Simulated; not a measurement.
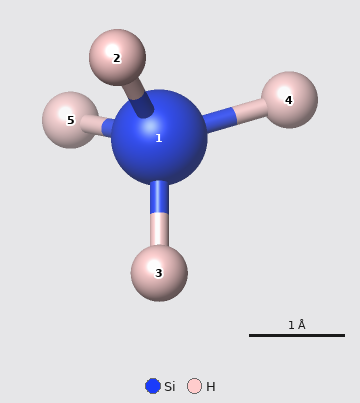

Figure 1. The input geometry (ball-and-stick view, seen at a tilt; atoms are numbered from 1 in the order of the input).

## SiH$_{4}$: geometry relaxation

- system: SiH$_{4}$
- method: RKS PBE0-D4/def2-TZVP

Figures and captions count atoms from 1; the log counts them from 0 in places.

## Input
```yaml
crystal:
  periodic: [false, false, false]
  atoms:
    - {symbol: Si, position_ang: [-0.248203, 0.051161, -2.029399]}
    - {symbol: H, position_ang: [-1.217835, 0.498493, -0.996716]}
    - {symbol: H, position_ang: [-0.696650, 0.526050, -3.363106]}
    - {symbol: H, position_ang: [-0.175144, -1.431526, -2.028749]}
    - {symbol: H, position_ang: [1.090707, 0.615806, -1.725465]}
basis:
  gaussian: {orbitals: def2-TZVP}
hamiltonian: {xc: pbe0, dispersion: d4}
relax: {f_tol: 0.005, max_steps: 200}
```

Launched with:
```bash
dft run in.yaml --threads 4 --pin off --events-out ev --progress --plain --max-ram 9574MiB
```

## Log
```
Functional definition: PBE0
  name "PBE0"
  cite "Adamo & Barone, J. Chem. Phys. 110, 6158 (1999) doi:10.1063/1.478522"
  cite "Perdew, Burke & Ernzerhof, Phys. Rev. Lett. 77, 3865 (1996) doi:10.1103/PhysRevLett.77.3865"
  parent pbe
  parameter a = 0.25
  parameter kappa = 0.804
  parameter beta = 0.06672455060314922
  exchange = (1 - a)*pbe_x(kappa = kappa, mu = beta*pi^2/3) + a*exact_x
  correlation = pbe_c(beta = beta)
444 factors; their error is unknown
mean field evaluation 1: about -7938.7880 eV, gradient 8.5e0 eV
mean field evaluation 2: about -7939.0066 eV, gradient 3.9e0 eV
mean field evaluation 4: about -7939.0511 eV, gradient 7.9e-2 eV
mean field evaluation 8: about -7939.0854 eV, gradient 4.1e-4 eV
mean field -7939.08536695 eV, -291.7560059300 hartree, gradient 4.9e-5 eV, S^2 0.000000; 0 other end points of the search recorded, 0 dependent functions left out
the calculation of the forces begins
reference -7939.08539325 eV, -291.7560068965 hartree; 9, 9 occupied and 52, 52 virtual orbitals, 444 factors
relax step   1: F+E_penalty+E_count = -7939.11994863 eV  Δ(F+E_penalty+E_count) = +0.000e0 eV  max|allowed force component| = 2.635e-2 eV/Å  Δτ_max = 0.0000 Å  (17 SCF iters, accepted)
these checks for a lower state are left out or cut short: starts, cluster_reference, orbital_swaps, neighbouring_geometries, increment
444 factors; their error is unknown
mean field evaluation 16: about -7939.0854 eV, gradient 1.2e-5 eV
mean field -7939.08539846 eV, -291.7560070882 hartree, gradient 1.2e-5 eV, S^2 0.000000; 0 other end points of the search recorded, 0 dependent functions left out
the calculation of the forces begins
reference -7939.08542476 eV, -291.7560080547 hartree; 9, 9 occupied and 52, 52 virtual orbitals, 444 factors
relax step   2: F+E_penalty+E_count = -7939.11997995 eV  Δ(F+E_penalty+E_count) = -3.132e-5 eV  max|allowed force component| = 4.017e-3 eV/Å  Δτ_max = 0.0019 Å  (17 SCF iters, accepted)
444 factors; their error is unknown
mean field -7939.08539846 eV, -291.7560070882 hartree, gradient 1.2e-5 eV, S^2 0.000000; 1 other end points of the search recorded, 0 dependent functions left out
the calculation of the forces begins
reference -7939.08542476 eV, -291.7560080547 hartree; 9, 9 occupied and 52, 52 virtual orbitals, 444 factors
Total energy: -7939.12000625 eV, -291.7572789009 hartree
Atom 0 at    -0.249565     0.052096    -2.028565 Å, force    -0.002458     0.001581    -0.000028 eV/Å
Atom 1 at    -1.218539     0.498348    -0.995507 Å, force     0.003331    -0.001140    -0.004017 eV/Å
Atom 2 at    -0.695309     0.525325    -3.363503 Å, force    -0.000830     0.000279     0.002046 eV/Å
Atom 3 at    -0.174416    -1.430628    -2.029287 Å, force    -0.000841    -0.002193     0.000686 eV/Å
Atom 4 at     1.090704     0.614843    -1.726573 Å, force     0.000798     0.001473     0.001312 eV/Å
Dipole moment:    -0.000129     0.000092     0.000121 e Å
```

## Trajectory as extended XYZ (Å, eV, eV/Å), 2 frames, from step=1 to step=2
```
5
Properties=species:S:1:pos:R:3:forces:R:3 step=1 energy=-7939.11995
Si   -0.2482    0.0512   -2.0294   -0.0264   0.0177   0.0117
H    -1.2178    0.4985   -0.9967    0.0085  -0.0058  -0.0066
H    -0.6966    0.5261   -3.3631    0.0079  -0.0054   0.0020
H    -0.1751   -1.4315   -2.0287    0.0048  -0.0031  -0.0030
H     1.0907    0.6158   -1.7255    0.0052  -0.0034  -0.0041
5
Properties=species:S:1:pos:R:3:forces:R:3 step=2 energy=-7939.11998
Si   -0.2496    0.0521   -2.0286   -0.0025   0.0016   0.0000
H    -1.2185    0.4983   -0.9955    0.0033  -0.0011  -0.0040
H    -0.6953    0.5253   -3.3635   -0.0008   0.0003   0.0020
H    -0.1744   -1.4306   -2.0293   -0.0008  -0.0022   0.0007
H     1.0907    0.6148   -1.7266    0.0008   0.0015   0.0013
```

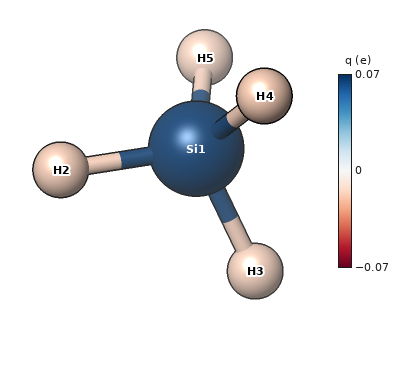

Figure 2. Mulliken charges, as the colour of each atom (ball-and-stick view, seen at a tilt; atoms are numbered from 1 in the order of the input; Mulliken charges depend strongly on the basis). By element: Si +0.07 and H −0.02 e.

## Results in brief

```tsv
quantity	value
outcome	converged
total energy	−7939.1200 eV
mean-field energy	−7939.0854 eV
dispersion energy	−0.0346 eV
SCF solution under orbital rotations	stable
largest force (length of the vector) at the end	0.005 eV/Å
dipole moment	0.00 D
hardware	4 threads of Arm Neoverse V2, 23 GiB of memory available, shared host
wall time	0.6 s (CPU time 1.8 s)
peak memory	0.47 GiB
```
